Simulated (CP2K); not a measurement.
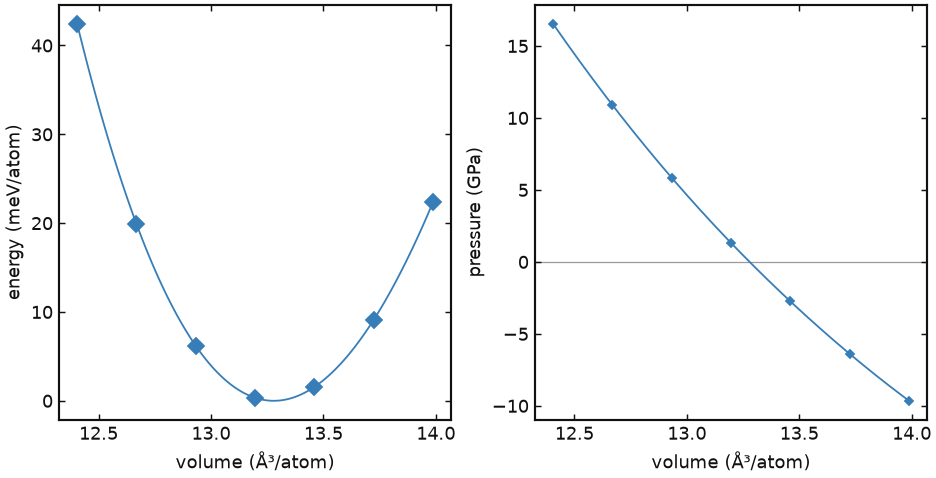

The plot gives the computed energy and pressure against volume for AlRh, space group Pm-3m (No. 221).

Starting cell:
```yaml
crystal:
  lattice:
    - [2.97732, 0.00000, 0.00000]
    - [0.00000, 2.97732, 0.00000]
    - [0.00000, 0.00000, 2.97732]
  atoms:
    - { symbol: Rh, position: [0.50000, 0.50000, 0.50000] }
    - { symbol: Al, position: [0.00000, 0.00000, 0.00000] }
```

Method: DFT in Gaussian orbitals with a plane-wave density, no spin polarisation; energies at scaled volumes of the given cell, shape and fractions fixed, counted from the fit's minimum, third-order Birch-Murnaghan fit (CP2K 2026.2). Level: PBEsol.

k mesh 9×9×9; occupations Fermi–Dirac; smearing width 0.05 eV; potentials GTH PBE with UZH TZVP basis; density cutoff 6123 eV; program settings ngrids 5, basis sets Rh TZVP-MOLOPT-PBE-GTH-q17, basis sets Al TZVP-MOLOPT-PBE-GTH-q3, cutoff ry 450 Ry, rel cutoff ry 60 Ry.

**How stiff is the solid, and where is its volume at rest?**

A third-order Birch–Murnaghan fit gives V0 = 13.28 Å³/atom, B0 = 208 GPa and B′ = 4.5.

**What does the pressure do across the range?**

It falls from 16.55 GPa at volume 12.40 Å³/atom to −9.65 GPa at 13.99 Å³/atom, and changes sign near 13.28 Å³/atom.

The computed values:

```csv
volume (Å³/atom),energy (meV/atom),pressure (GPa)
12.40,42.44,16.55
12.67,19.91,10.91
12.93,6.18,5.85
13.20,0.34,1.32
13.46,1.57,-2.74
13.72,9.15,-6.39
13.99,22.40,-9.65
```

The PBEsol equation of state behind this (2 atoms in its input) needed 8.7 min (wall time) on one thread of Arm Neoverse V2. The host was shared with other jobs.
